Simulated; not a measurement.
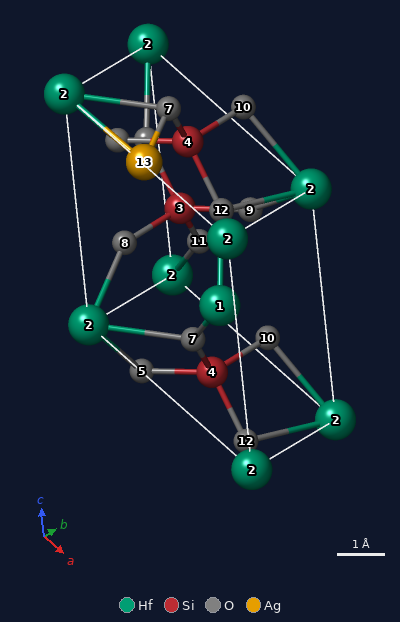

*The structure (ball-and-stick view of the cell of the calculation, seen slightly off an axis; bonded neighbours outside the cell are drawn too; atoms are numbered from 1 in the order of the input).*

# Hf$_{2}$AgSi$_{2}$O$_{8}$ (charge +1): single-point calculation

System: Hf$_{2}$AgSi$_{2}$O$_{8}$ (defect cell, 13 atoms in the cell, total charge +1).
Method: DFT PBE, scalar-relativistic, plane waves, PAW, PAW set soft_1, no spin polarisation.

The structure derives from an entry of the Crystallography Open Database. Figures and captions count atoms from 1; the log counts them from 0 in places.

The program's output
```
Engine: dft, x86_64-unknown-linux-gnu
Pseudopotentials: kind: paw
Pseudopotential: Hf, paw, valence charge 26, recommended cutoff 420 eV (normal), [file]
Pseudopotential: Si, paw, valence charge 4, recommended cutoff 420 eV (normal), [file]
Pseudopotential: O, paw, valence charge 6, recommended cutoff 420 eV (normal), [file]
Pseudopotential: Ag, paw, valence charge 19, recommended cutoff 420 eV (normal), [file]
Functional definition: PBE
  parameter kappa = 0.804
  parameter beta = 0.06672455060314922
  exchange = pbe_x(kappa = kappa, mu = beta*pi^2/3)
  correlation = pbe_c(beta = beta)
Crystal: 13 atoms, lattice volume = 132.849 Å³
Basis set: ecut = 420 eV, 2547 PW (Γ), exchange–correlation on 80×80×80 points (8 copies of the dense FFT grid, shifted against one another)
Bands: 76, of which v1, the nominal top of the filled ones, is band 63 counted from 1 (62 counted from 0)
Symmetry: 1 space group operations
Space group: P1 (ITA 1), of the structure as read, at distance tolerance 5.1e-5 Å
k-points: 36 of 64 (time reversal used)
Non-local potential: Hf, projectors of the file, l = 0: 3, l = 1: 2, l = 2: 2, l = 3: 3
Non-local potential: Si, projectors of the file, l = 0: 2, l = 1: 2, l = 2: 1
Non-local potential: O, projectors of the file, l = 0: 2, l = 1: 2, l = 2: 1
Non-local potential: Ag, projectors of the file, l = 0: 3, l = 1: 2, l = 2: 2, l = 3: 1
PAW form: soft (Blöchl's): semilocal exchange-correlation on the pseudo side does not see the compensation charge
PAW one-centre angular grid: Hf, 590 points (default); XC on 64 Gauss nodes
PAW one-centre angular grid: Si, 110 points (default); XC on 64 Gauss nodes
PAW one-centre angular grid: O, 110 points (default); XC on 64 Gauss nodes
PAW one-centre angular grid: Ag, 590 points (default); XC on 64 Gauss nodes
Initial density: superposition of atomic densities (chi_scale 0.1, normalization cell, long waves kept (reshape's long-wave potential 0.04 eV rms))
Initial wavefunctions: pseudopotential atomic-orbital guess
Functional: x = pbe(κ = 0.804, μ = 0.2195149727645171), c = pbe(β = 0.06672455060314922)
SCF iter   1: F=—  HF=-44876.082171 eV  |F-HF|=—  |Δ(HF+E_count)|=         —  Δρ=1.42e-1  dr2=4.34e1  ethr=3.10e-3  ⟨swp⟩=6.0  Hψ=10723  notcnv=0
preconditioner: auto → Resta (q_TF=auto, 2.704 Å⁻¹)  ε∞=5.2  [insulator: Δε(μ)=1.795 eV  Ē_g=15.884 eV  σ=0.050 eV  W_gap=1.00  n_scr=46 (ndim 8)  ℏωp=32.5 eV  f_vac=0.000  D(μ)=0.00/eV (n_scr^D=0)  ε∞_Penn≈5.2]
SCF iter   2: F=—  HF=-44866.158242 eV  |F-HF|=—  |Δ(HF+E_count)|=    9.92e0  Δρ=6.47e-2  dr2=1.08e1  ethr=3.10e-3  ⟨swp⟩=3.0  Hψ=5920  notcnv=0  defer=208
SCF iter   3: F=—  HF=-44863.238212 eV  |F-HF|=—  |Δ(HF+E_count)|=    2.92e0  Δρ=2.34e-2  dr2=1.30e0  ethr=3.10e-3  ⟨swp⟩=3.8  Hψ=5684  notcnv=0  defer=205
SCF iter   4: F=—  HF=-44862.537749 eV  |F-HF|=—  |Δ(HF+E_count)|=   7.00e-1  Δρ=1.49e-2  dr2=2.81e-1  ethr=1.03e-3  ⟨swp⟩=3.2  Hψ=5848  notcnv=0  defer=191
SCF iter   5: F=—  HF=-44862.567473 eV  |F-HF|=—  |Δ(HF+E_count)|=   2.97e-2  Δρ=5.14e-3  dr2=2.86e-2  ethr=2.23e-4  ⟨swp⟩=3.4  Hψ=5350  notcnv=0  defer=191
SCF iter   6: F=—  HF=-44862.563727 eV  |F-HF|=—  |Δ(HF+E_count)|=   3.75e-3  Δρ=1.42e-3  dr2=2.58e-3  ethr=2.27e-5  ⟨swp⟩=2.0  Hψ=5137  notcnv=0  defer=191
SCF iter   7: F=—  HF=-44862.564803 eV  |F-HF|=—  |Δ(HF+E_count)|=   1.08e-3  Δρ=5.19e-4  dr2=5.25e-4  ethr=2.05e-6  ⟨swp⟩=2.8  Hψ=4643  notcnv=0  defer=191
SCF iter   8: F=—  HF=-44862.565100 eV  |F-HF|=—  |Δ(HF+E_count)|=   2.97e-4  Δρ=1.69e-4  dr2=4.27e-5  ethr=4.17e-7  ⟨swp⟩=2.0  Hψ=4777  notcnv=0  defer=191
SCF iter   9: F=—  HF=-44862.565076 eV  |F-HF|=—  |Δ(HF+E_count)|=   2.41e-5  Δρ=6.09e-5  dr2=4.52e-6  ethr=3.39e-8  ⟨swp⟩=2.0  Hψ=4873  notcnv=0  defer=191
SCF iter  10: F=—  HF=-44862.565077 eV  |F-HF|=—  |Δ(HF+E_count)|=   9.16e-7  Δρ=2.25e-5  dr2=5.93e-7  ethr=3.59e-9  ⟨swp⟩=2.0  Hψ=4777  notcnv=0  defer=191
SCF iter  11: F=—  HF=-44862.565077 eV  |F-HF|=—  |Δ(HF+E_count)|=   1.78e-7  Δρ=1.41e-5  dr2=2.65e-7  ethr=7.94e-11  ⟨swp⟩=18.9  Hψ=28127  notcnv=0
SCF iter  12: F=-44862.565077 eV  HF=-44862.565077 eV  |F-HF|=1.39e-8  |Δ(HF+E_count)|=   1.14e-7  Δρ=5.22e-6  dr2=3.94e-8  ethr=7.94e-11  ⟨swp⟩=6.9  Hψ=19966  notcnv=0
SCF 1 converged in 12 iterations: F = -44862.565077 eV  dr2 = 3.94e-8
  greatest PAW one-centre occupation: 1.001 electrons in one spin orbital (limit 2), on the Ag atom at site 12 (counted from 0), in its partial waves of l = 1
```

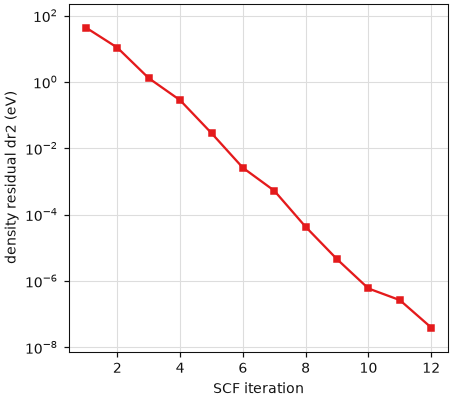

*Convergence of the self-consistent field: density residual dr2 against the SCF iteration.*

The residual falls at every step.

```
SCF converged after 12 iterations
Free energy (F): -44862.565077 eV
Harris-Foulkes:  -44862.565077 eV  (|F-HF|=1.39e-8)
Internal energy: -44862.565077 eV  (E = F + TS)
E sigma→0 (E₀):  -44862.565077 eV
Fermi energy:    15.288329 eV
--- Per-component energies (eV) ---
  E_band       = -381.568121
  E_kinetic    = 2749.952412
  E_local      = -21096.082372  (includes V_loc(G=0)·N_el)
  E_nonlocal   = 631.253470
  E_hartree    = 9930.427591
  E_xc         = -1379.868559
  E_vxc        = -1541.265904  (∫ρ·V_xc dr)
  E_paw        = -21688.841367  (= ΣΔE_a)
  E_vpaw       = -986.287984  (= ΣTr[D̂ρ^β])
  E_aug_tail   = 0.006932  (compensation charges beyond the density's cutoff)
  E_ewald      = -14009.413183
  E_smearing   = -0.000000  (= −TS)
  E_closure    = 0.000000  (closes the sum)
  E_deformation_potential = 21.195027  (in the stress; not in F)
  Σ components = -44862.565077   (vs F -44862.565077, Δ=0.00e0)
--- Forces (eV/Å), atoms counted from 1 ---
  atom   1  Hf     1.97876720     3.22104060    -0.05942281
  atom   2  Hf     1.68389972    -1.03549117    -1.78671975
  atom   3  Si    -3.87725184    -2.79112929    -0.02344509
  atom   4  Si     0.74508447    -2.21916594     1.73331698
  atom   5  O      0.13058712     0.26571544    -0.04347617
  atom   6  O     -3.02420085    -4.76122059    -4.36135249
  atom   7  O     39.26455939    -1.12506732     9.29960738
  atom   8  O      0.28290267     0.20638005     0.26436995
  atom   9  O     -1.52852703     0.20118089     0.57955225
  atom  10  O     -0.48526093     1.35866330    -0.50927288
  atom  11  O      0.37303843     0.29014584    -0.31626180
  atom  12  O      0.27564477     0.03050981     0.25581696
  atom  13  Ag   -35.81920427     6.35842705    -5.03279211
  max |Σ_I F_I| component: 7.96e-5 eV/Å
--- Stress (GPa, compression-positive) ---
       99.556738       3.573548      16.606998
        3.573548      37.117498       6.546942
       16.606996       6.546943      29.395943
  P = ⅓ Tr σ = 55.3567 GPa (553.567 kbar)
--- Band table (eV; the first three rows and the last of 36) ---
  k-point 0: bands = ["-79.4696", "-48.6130", "-48.4291", "-44.0730", "-42.9065", "-42.6676", "-17.5433", "-17.3616", "-17.2655", "-17.1981", "-17.1537", "-17.0538", "-9.0392", "-7.4224", "-6.3199", "-6.1945", "-5.1758", "-5.0517", "-4.9289", "-4.8220", "1.4789", "1.5043", "1.5194", "1.5399", "1.5482", "1.5772", "1.5795", "1.6574", "1.6923", "1.7215", "1.7278", "1.7403", "1.7444", "1.7466", "2.3786", "3.4557", "3.9118", "4.7429", "5.4171", "5.6368", "6.2771", "6.6323", "7.2246", "7.4325", "7.7968", "7.9131", "8.1063", "8.2942", "8.6531", "8.9343", "9.2989", "9.7958", "9.9884", "10.2664", "10.4580", "10.8819", "10.9551", "11.2519", "11.3003", "11.4389", "12.2029", "12.8160", "13.4840", "17.0362", "17.6065", "17.8064", "17.9050", "18.0843", "18.6963", "18.7428", "19.0227", "19.2770", "19.6564", "20.7714", "20.9377", "21.3396"]
  k-point 1: bands = ["-79.4697", "-48.6130", "-48.4292", "-44.0730", "-42.9064", "-42.6676", "-17.5442", "-17.3424", "-17.2778", "-17.2182", "-17.1419", "-17.0560", "-8.9768", "-7.3636", "-6.3087", "-6.1724", "-5.2654", "-5.1778", "-4.9650", "-4.8734", "1.4782", "1.5021", "1.5178", "1.5329", "1.5446", "1.5756", "1.5770", "1.6432", "1.6932", "1.7217", "1.7277", "1.7344", "1.7421", "1.7459", "2.5119", "3.6061", "4.0402", "4.7672", "5.5221", "5.9541", "6.3833", "6.8918", "7.0449", "7.2281", "7.6363", "7.9823", "8.2264", "8.4288", "8.6165", "8.9950", "9.0873", "9.7448", "9.8919", "10.2575", "10.4486", "10.6617", "10.7892", "10.8937", "11.1760", "11.3347", "11.9810", "12.7098", "13.2735", "17.3143", "17.3970", "17.6831", "17.8892", "18.2508", "18.7312", "18.8207", "19.2401", "19.3944", "20.3846", "20.8102", "21.0121", "21.3681"]
  k-point 2: bands = ["-79.4697", "-48.6129", "-48.4293", "-44.0730", "-42.9064", "-42.6676", "-17.5447", "-17.3160", "-17.2787", "-17.2586", "-17.1261", "-17.0607", "-8.9143", "-7.2896", "-6.2893", "-6.1625", "-5.3925", "-5.2836", "-4.9967", "-4.9199", "1.4756", "1.4999", "1.5150", "1.5298", "1.5423", "1.5744", "1.5753", "1.6312", "1.6975", "1.7192", "1.7249", "1.7320", "1.7422", "1.7451", "2.6421", "3.6516", "4.2449", "4.9549", "5.6985", "6.1605", "6.5101", "6.9668", "7.0467", "7.0736", "7.2806", "7.8971", "8.3466", "8.4973", "8.8517", "9.1076", "9.2264", "9.6208", "9.8263", "9.9875", "10.0555", "10.3754", "10.6824", "10.8179", "11.1006", "11.2393", "11.7388", "12.5806", "13.1055", "17.0985", "17.2423", "18.0456", "18.1344", "18.1773", "18.4459", "19.0577", "19.5401", "20.1085", "20.3372", "20.7712", "21.0273", "21.6738"]
  k-point 35: bands = ["-79.4697", "-48.6134", "-48.4293", "-44.0727", "-42.9061", "-42.6672", "-17.5706", "-17.3385", "-17.2883", "-17.2101", "-17.1538", "-17.0371", "-8.9094", "-7.3573", "-6.4205", "-6.2179", "-5.1610", "-5.1471", "-4.9726", "-4.8555", "1.4680", "1.4993", "1.5136", "1.5378", "1.5448", "1.5744", "1.5762", "1.6411", "1.6882", "1.7203", "1.7251", "1.7397", "1.7407", "1.7446", "2.2033", "3.7677", "4.1466", "4.4747", "5.7095", "6.1769", "6.5898", "6.8034", "7.1813", "7.4824", "7.7892", "8.0165", "8.2331", "8.5762", "8.7953", "8.9436", "9.2451", "9.8382", "9.8660", "10.1843", "10.3858", "10.4261", "10.5043", "10.7217", "10.8117", "11.2913", "11.5757", "12.3742", "12.8681", "17.6066", "17.8594", "18.0368", "18.3389", "18.4056", "18.5499", "18.8704", "18.9160", "19.6771", "19.8126", "20.7272", "21.1336", "21.5027"]
```

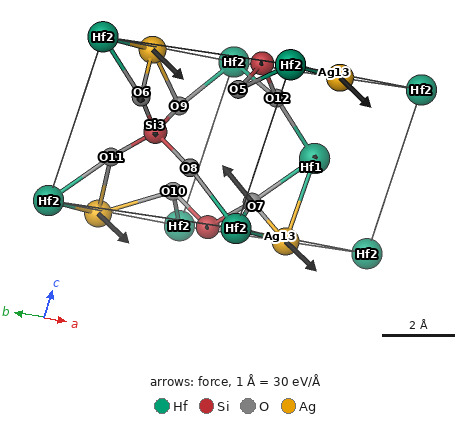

*Forces on the atoms as black arrows (ball-and-stick view of the cell of the calculation, seen at an oblique angle; atoms are numbered from 1 in the order of the input); the smallest are left out.*

The largest act on O7 (40.37 eV/Å); Ag13 (36.73 eV/Å). The geometry is not a stationary point of this energy.

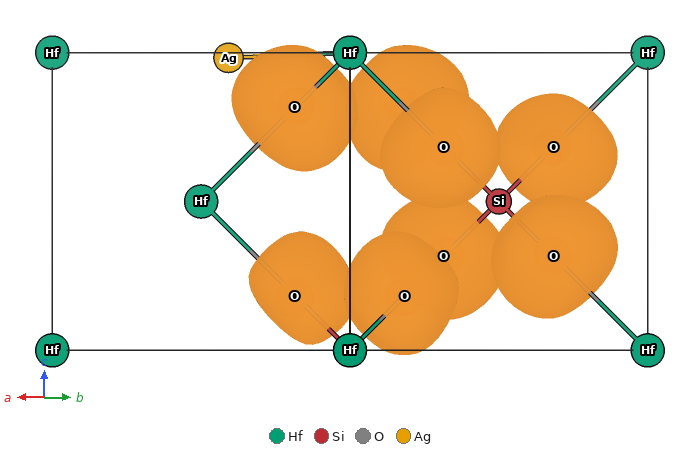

*Isosurface of the ELF at 0.6 (orange), seen along [110]. Only the valence region is drawn (cores and ρ < 0.01 e/Å³ removed). Sticks mark near contacts. The outline is the calculation cell.*

Along the contacts the grid gives the following. Ag–O (1.45 Å): the ELF is about 0.30 at the midpoint. Si–O (1.64 Å): the ELF peaks at about 0.85 between the atoms (a shared but strongly polarised pair). Core electrons are frozen (PAW), so the fields are smoothed inside the atomic spheres.

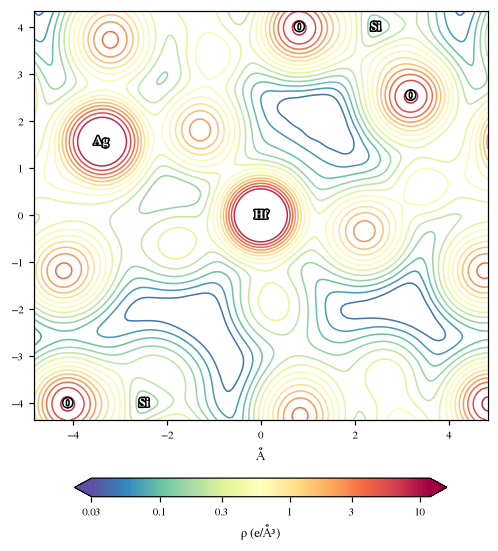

*Valence electron density on the (111) plane of the calculation cell.*

Atoms in the plane: Hf, Si, O and Ag. Si–O (1.64 Å): ρ at the midpoint is about 1.2 e/Å³. Away from the nuclei the density in this plane falls to 0.02 e/Å³ at its lowest.

The run was set up as follows.

Input
```yaml
crystal:
  lattice:
    - [-3.3230723357, 3.3230723357, 3.0075859713]
    - [3.3230723357, -3.3230723357, 3.0075859713]
    - [3.3230723357, 3.3230723357, -3.0075859713]
  atoms:
    - { symbol: Hf, position: [0.75, 0.25, 0.5] }
    - { symbol: Hf, position: [0.0, 0.0, 0.0] }
    - { symbol: Si, position: [0.25, 0.75, 0.5] }
    - { symbol: Si, position: [0.5, 0.5, 0.0] }
    - { symbol: O, position: [0.1347404873, 0.3189281605, 0.8158123268] }
    - { symbol: O, position: [0.0689281605, 0.7531158337, 0.6841876732] }
    - { symbol: O, position: [0.5031158337, 0.3189281605, 0.1841876732] }
    - { symbol: O, position: [0.0689281605, 0.3847404873, 0.3158123268] }
    - { symbol: O, position: [0.6152595127, 0.9310718395, 0.6841876732] }
    - { symbol: O, position: [0.6810718395, 0.8652595127, 0.1841876732] }
    - { symbol: O, position: [0.2468841663, 0.9310718395, 0.3158123268] }
    - { symbol: O, position: [0.6810718395, 0.4968841663, 0.8158123268] }
    - { symbol: Ag, position: [-0.5403807693, 0.0516701084, -1.0175210066] }
total_charge: 1
basis:
  ecutwfc: 420
kpoints:
  mp_grid: { grid: [4, 4, 4] }
hamiltonian:
  xc: pbe
  pseudopotentials: { kind: paw, paw: { folder: soft_1 } }
scf:
  occupations: { method: gaussian, width: 0.05 }
output:
  forces: true
  stress: true
  eigenvalues: true
  write_density: true
  write_potential: true
  elf: true
  volumetric_format: npy
```

Command:
```bash
dft run input.yaml --threads 4 --pin off --max-ram 8192MiB --backend cpu --events-out ev --progress --plain --runs-dir out
```

Results in brief

```json
{"quantity": "outcome", "value": "converged"}
{"quantity": "electrons treated", "value": "126"}
{"quantity": "free energy", "value": "−44862.5651 eV"}
{"quantity": "Fermi energy", "value": "15.288 eV"}
{"quantity": "gap on the k-point mesh", "value": "3.34 eV"}
{"quantity": "pressure", "value": "55.36 GPa"}
{"quantity": "largest force (length of the vector)", "value": "40.366 eV/Å"}
{"quantity": "hardware", "value": "4 threads of Intel Xeon (Sapphire Rapids), 32 GiB of memory available, shared host"}
{"quantity": "wall time", "value": "11 s (CPU time 43 s)"}
{"quantity": "peak memory", "value": "0.75 GiB"}
```

Spin–orbit coupling is left out, which matters for Hf.
